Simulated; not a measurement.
# GaH₅N₂O: one molecule under many settings, part 2 of 2

Gaussian basis; the settings change from run to run. Earlier steps stand in the parts before.

### 6 B97/cc-pVTZ-DK

Set apart from the defaults: the search for lower states set to off.

Input file in.yaml:

```yaml
crystal:
  periodic: [false, false, false]
  atoms:
    - {symbol: N, position_ang: [0.039745, 1.555321, -0.880885]}
    - {symbol: Ga, position_ang: [0.239400, 0.005564, 0.039909]}
    - {symbol: N, position_ang: [-1.139454, -1.113283, 0.441867]}
    - {symbol: O, position_ang: [1.911729, -0.372254, 0.548953]}
    - {symbol: H, position_ang: [0.781798, 2.235273, -0.855350]}
    - {symbol: H, position_ang: [-0.857858, 2.003099, -0.957039]}
    - {symbol: H, position_ang: [-0.965004, -2.069477, 0.703013]}
    - {symbol: H, position_ang: [-2.017480, -1.034175, -0.044237]}
    - {symbol: H, position_ang: [2.007124, -1.210078, 1.003768]}
basis:
  gaussian: {orbitals: cc-pVTZ-DK}
hamiltonian: {xc: {name: B97}}
scf: {lower_state_search: off}
output: {forces: true}
```

On the command line:

```console
$ dft run in.yaml --threads 4 --pin off --events-out ev --progress --plain --max-ram 10444MiB
```

Standard output (excerpt; [...] marks lines left out):

```text
Functional definition: B97
  name "B97"
  cite "Becke, J. Chem. Phys. 107, 8554 (1997) doi:10.1063/1.475007"
[...]
      + integral(e_c_pw_opposite_spin*poly(b97_u_opposite, cos0, cos1, cos2))
[...]
1227 factors; their error is unknown
[...]
mean field -58006.71096730 eV, -2131.7073096874 hartree, gradient 9.2e-6 eV, S^2 0.000000; 0 other end points of the search recorded, 0 dependent functions left out
[...]
reference -58006.71099510 eV, -2131.7073107089 hartree; 29, 29 occupied and 174, 174 virtual orbitals, 1227 factors
Total energy: -58006.71099510 eV, -2131.7073107089 hartree
Relativity: scalar
Atom 0 at     0.039745     1.555321    -0.880885 Å, force     0.034345    -0.051136    -0.087644 eV/Å
Atom 1 at     0.239400     0.005564     0.039909 Å, force    -0.093117    -0.005435    -0.009622 eV/Å
Atom 2 at    -1.139454    -1.113283     0.441867 Å, force    -0.022060     0.050943     0.085835 eV/Å
Atom 3 at     1.911729    -0.372254     0.548953 Å, force     0.172128     0.037845     0.009631 eV/Å
Atom 4 at     0.781798     2.235273    -0.855350 Å, force     0.037126     0.062290     0.021395 eV/Å
Atom 5 at    -0.857858     2.003099    -0.957039 Å, force    -0.063427     0.042354     0.019082 eV/Å
Atom 6 at    -0.965004    -2.069477     0.703013 Å, force     0.013881    -0.077400    -0.005409 eV/Å
Atom 7 at    -2.017480    -1.034175    -0.044237 Å, force    -0.058776    -0.011684    -0.054236 eV/Å
Atom 8 at     2.007124    -1.210078     1.003768 Å, force    -0.020100    -0.047778     0.020968 eV/Å
Dipole moment:    -0.341422    -0.150039     0.018411 e Å
Checks for a lower state left out: stability, starts, cluster_reference, orbital_swaps, neighbouring_geometries, increment
```

Run time: 3.3 s. Hardware: 4 threads of Arm Neoverse V2, shared host; peak memory 0.49 GiB.

Largest force 0.177 eV/Å, dipole 1.79 D.

### 7 HF/def2-SVP

This run has atoms shaken by 0.08 Å.

Input file in.yaml:

```yaml
crystal:
  periodic: [false, false, false]
  atoms:
    - {symbol: N, position_ang: [0.004262, 1.640123, -0.790509]}
    - {symbol: Ga, position_ang: [0.188015, -0.082837, 0.263297]}
    - {symbol: N, position_ang: [-1.138315, -1.357309, 0.503556]}
    - {symbol: O, position_ang: [1.953608, -0.368204, 0.645523]}
    - {symbol: H, position_ang: [0.869161, 2.383673, -0.863665]}
    - {symbol: H, position_ang: [-0.918669, 2.023255, -0.878322]}
    - {symbol: H, position_ang: [-1.111273, -2.138502, 0.631230]}
    - {symbol: H, position_ang: [-2.170018, -0.960763, -0.008550]}
    - {symbol: H, position_ang: [2.068831, -1.138734, 1.000532]}
basis:
  gaussian: {orbitals: def2-SVP}
hamiltonian: {xc: {name: HF}}
```

Launched as before.

Standard output:

```text
Functional definition: HF
  name "HF"
  cite "Fock, Z. Phys. 61, 126 (1930) doi:10.1007/BF01340294"
  parent pbe
  exchange = exact_x
  correlation = 0
990 factors; integrals over basis functions are off by at most 1.4e-3 eV
mean field evaluation 1: about -57395.2529 eV, gradient 5.4e1 eV
mean field evaluation 2: about -57395.2549 eV, gradient 5.4e1 eV
mean field evaluation 4: about -57401.1102 eV, gradient 3.4e0 eV
mean field evaluation 8: about -57401.1477 eV, gradient 4.1e-4 eV
mean field -57401.14771947 eV, -2109.4532707950 hartree, gradient 1.1e-5 eV, S^2 0.000000; 0 other end points of the search recorded, 0 dependent functions left out
reference -57401.14771947 eV, -2109.4532707950 hartree; 29, 29 occupied and 70, 70 virtual orbitals, 990 factors
Total energy: -57401.14771947 eV, -2109.4532707950 hartree
```

It took 0.45 s on 4 threads of Arm Neoverse V2, shared host.

### 8 wB97X/6-31G

Options: atoms shaken by 0.03 Å.

Input file in.yaml:

```yaml
crystal:
  periodic: [false, false, false]
  atoms:
    - {symbol: N, position_ang: [0.053182, 1.575160, -0.856523]}
    - {symbol: Ga, position_ang: [0.247170, -0.003199, 0.037031]}
    - {symbol: N, position_ang: [-1.157420, -1.177913, 0.445066]}
    - {symbol: O, position_ang: [1.886472, -0.374412, 0.538134]}
    - {symbol: H, position_ang: [0.778445, 2.300308, -0.867775]}
    - {symbol: H, position_ang: [-0.932948, 1.954219, -0.989841]}
    - {symbol: H, position_ang: [-0.960486, -2.022658, 0.714504]}
    - {symbol: H, position_ang: [-2.018851, -0.990961, -0.067375]}
    - {symbol: H, position_ang: [1.972897, -1.226101, 0.977049]}
basis:
  gaussian: {orbitals: 6-31G}
hamiltonian: {xc: {name: wB97X}}
```

The command is unchanged.

Standard output (excerpt; [...] marks lines left out):

```text
Functional definition: wB97X
  name "wB97X"
  cite "Chai & Head-Gordon, J. Chem. Phys. 128, 084106 (2008) doi:10.1063/1.2834918"
  cite "Becke, J. Chem. Phys. 107, 8554 (1997) doi:10.1063/1.475007"
[...]
  # The coefficients of nought are those of the uniform gas.
[...]
      + exact_x_lr(omega)
[...]
      + integral(e_c_pw_opposite_spin*poly(b97_u_opposite, 1, cos1, cos2, cos3, cos4))
759 factors; integrals over basis functions are off by at most 3.1e-4 eV
247 factors; integrals over basis functions are off by at most 4.1e-6 eV
[...]
mean field -57477.36300898 eV, -2112.2541310241 hartree, gradient 4.5e-5 eV, S^2 0.000000; 0 other end points of the search recorded, 0 dependent functions left out
reference -57477.36296685 eV, -2112.2541294759 hartree; 29, 29 occupied and 37, 37 virtual orbitals, 759 factors
Total energy: -57477.36296685 eV, -2112.2541294759 hartree
```

It took 1.9 s on 4 threads of Arm Neoverse V2, shared host.

### 9 B97/aug-cc-pVTZ

Options: charge +1, multiplicity 2, atoms shaken by 0.03 Å, density fitting with def2-universal-jkfit, relativity set to scalar.

Input file in.yaml:

```yaml
crystal:
  periodic: [false, false, false]
  atoms:
    - {symbol: N, position_ang: [0.021069, 1.585812, -0.862198]}
    - {symbol: Ga, position_ang: [0.211676, -0.066175, 0.048999]}
    - {symbol: N, position_ang: [-1.119366, -1.110839, 0.386289]}
    - {symbol: O, position_ang: [1.866501, -0.376929, 0.502824]}
    - {symbol: H, position_ang: [0.767216, 2.247652, -0.837722]}
    - {symbol: H, position_ang: [-0.865585, 2.022221, -0.918891]}
    - {symbol: H, position_ang: [-0.995916, -2.085228, 0.740383]}
    - {symbol: H, position_ang: [-2.000872, -1.036052, 0.000861]}
    - {symbol: H, position_ang: [2.016383, -1.219475, 0.968406]}
basis:
  gaussian: {orbitals: aug-cc-pVTZ, fitting: {mean_field: def2-universal-jkfit}}
total_charge: 1
magnetization: {spin_polarized: true, initial_magnetization: 1}
hamiltonian: {xc: {name: B97}, pseudopotentials: {relativity: scalar}}
output: {forces: true}
```

The command is unchanged.

Standard output (excerpt; [...] marks lines left out):

```text
Functional definition: B97
  name "B97"
  cite "Becke, J. Chem. Phys. 107, 8554 (1997) doi:10.1063/1.475007"
[...]
      + integral(e_c_pw_opposite_spin*poly(b97_u_opposite, cos0, cos1, cos2))
587 factors; integrals over basis functions are off by at most 8.8e-1 eV
[...]
mean field -57891.10854028 eV, -2127.4589988527 hartree, gradient 4.8e-5 eV, S^2 0.763998; 3 other end points of the search recorded, 0 dependent functions left out
[...]
reference -57891.10857486 eV, -2127.4590001232 hartree; 29, 28 occupied and 283, 284 virtual orbitals, 587 factors
Total energy: -57891.10857486 eV, -2127.4590001232 hartree
Relativity: scalar
Atom 0 at     0.021069     1.585812    -0.862198 Å, force     0.210307    -1.365216     1.131008 eV/Å
Atom 1 at     0.211676    -0.066175     0.048999 Å, force     2.084191     0.875708    -0.259284 eV/Å
Atom 2 at    -1.119366    -1.110839     0.386289 Å, force     0.429170    -2.681299     1.069472 eV/Å
Atom 3 at     1.866501    -0.376929     0.502824 Å, force     0.000366    -0.275091     0.145738 eV/Å
Atom 4 at     0.767216     2.247652    -0.837722 Å, force     0.774108     0.562639    -0.326780 eV/Å
Atom 5 at    -0.865585     2.022221    -0.918891 Å, force    -1.123408     0.676643    -0.460467 eV/Å
Atom 6 at    -0.995916    -2.085228     0.740383 Å, force    -0.000569     1.264917    -0.134847 eV/Å
Atom 7 at    -2.000872    -1.036052     0.000861 Å, force    -2.337214     0.367158    -0.860070 eV/Å
Atom 8 at     2.016383    -1.219475     0.968406 Å, force    -0.036952     0.574542    -0.304770 eV/Å
Dipole moment:    -0.761383     0.214058    -0.203066 e Å
```

Run time: 22 s. Hardware: 4 threads of Arm Neoverse V2, shared host; peak memory 0.86 GiB.

Largest force 2.918 eV/Å, ⟨S²⟩ 0.764.

### 10 LC-wPBE/def2-TZVPP

Options: multiplicity 3, atoms shaken by 0.15 Å, finite nuclei, relativity set to scalar, high accuracy.

Input file in.yaml:

```yaml
crystal:
  periodic: [false, false, false]
  atoms:
    - {symbol: N, position_ang: [-0.081706, 1.372467, -0.774686]}
    - {symbol: Ga, position_ang: [0.258669, -0.288022, 0.163782]}
    - {symbol: N, position_ang: [-1.146245, -1.193051, 0.568650]}
    - {symbol: O, position_ang: [1.656850, -0.283777, 0.413213]}
    - {symbol: H, position_ang: [1.003106, 1.929689, -0.725138]}
    - {symbol: H, position_ang: [-0.839445, 1.973174, -0.799257]}
    - {symbol: H, position_ang: [-0.658500, -2.521107, 0.768985]}
    - {symbol: H, position_ang: [-1.905768, -0.909083, 0.007862]}
    - {symbol: H, position_ang: [2.051945, -1.278266, 0.984767]}
basis:
  gaussian: {orbitals: def2-TZVPP, nuclear_model: gaussian}
magnetization: {spin_polarized: true, initial_magnetization: 2}
hamiltonian: {xc: {name: LC-wPBE}, pseudopotentials: {relativity: scalar}}
accuracy: high
```

The command is unchanged.

Standard output (excerpt; [...] marks lines left out):

```text
Functional definition: LC-wPBE
  name "LC-wPBE"
  cite "Vydrov & Scuseria, J. Chem. Phys. 125, 234109 (2006) doi:10.1063/1.2409292"
  cite "Heyd & Scuseria, J. Chem. Phys. 120, 7274 (2004) doi:10.1063/1.1668634"
  cite "Ernzerhof & Perdew, J. Chem. Phys. 109, 3313 (1998) doi:10.1063/1.476928"
  cite "Perdew, Burke & Ernzerhof, Phys. Rev. Lett. 77, 3865 (1996) doi:10.1103/PhysRevLett.77.3865"
  parent pbe
[...]
3721 factors; integrals over basis functions are off by at most 5.3e-8 eV
691 factors; integrals over basis functions are off by at most 2.2e-9 eV
[...]
mean field -57882.80175551 eV, -2127.1537301429 hartree, gradient 1.9e-8 eV, S^2 2.005573; 6 other end points of the search recorded, 0 dependent functions left out
reference -57882.80175551 eV, -2127.1537301429 hartree; 30, 28 occupied and 181, 183 virtual orbitals, 3721 factors
Total energy: -57882.80175551 eV, -2127.1537301429 hartree
Relativity: scalar
```

It took 28 s on 4 threads of Arm Neoverse V2, shared host; peak memory 1.5 GiB.

⟨S²⟩ 2.006.

### 11 All runs side by side

```csv
level,charge,multiplicity,geometry,functions,energy (eV),time
RPBE/cc-pVTZ-DK,0,3,relaxed,203,-58005.098,13 s
B3LYP/STO-3G,1,2,shaken,38,-56795.962,2.1 s
wB97/def2-TZVP,0,1,scaled,171,-57491.323,3.3 s
PBEsol/cc-pVTZ-DK,1,2,"relaxed, point charge",203,-57932.027,12 s
B97/cc-pVTZ-DK,0,1,relaxed,203,-58006.711,3.3 s
HF/def2-SVP,0,1,shaken,99,-57401.148,0.45 s
wB97X/6-31G,0,1,shaken,66,-57477.363,1.9 s
B97/aug-cc-pVTZ,1,2,shaken,312,-57891.109,22 s
LC-wPBE/def2-TZVPP,0,3,shaken,211,-57882.802,28 s
```

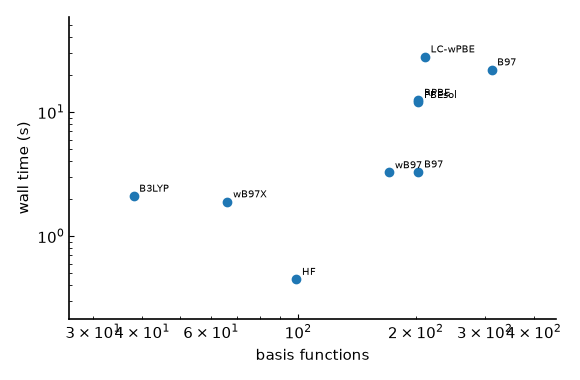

Wall time against the number of basis functions (shared host).

### 12 Summary of results

The summary covers parts 1 to 2.

| quantity | value |
| --- | --- |
| runs | 9 |
| quickest | HF/def2-SVP, 0.45 s |
| slowest | LC-wPBE/def2-TZVPP, 28 s |

**Reading.** The runs differ in state or geometry as well as level, so their energies can't be set against each other. LC-wPBE/def2-TZVPP took 62 times as long as HF/def2-SVP. The jobs differ in tasks and options as well as level. At the PBE0-D4/def2-TZVP geometry and in the same state, runs without warnings or point charges leave forces up to 0.18 eV/Å (B97/cc-pVTZ-DK), against 4.1 eV/Å where the atoms were moved.
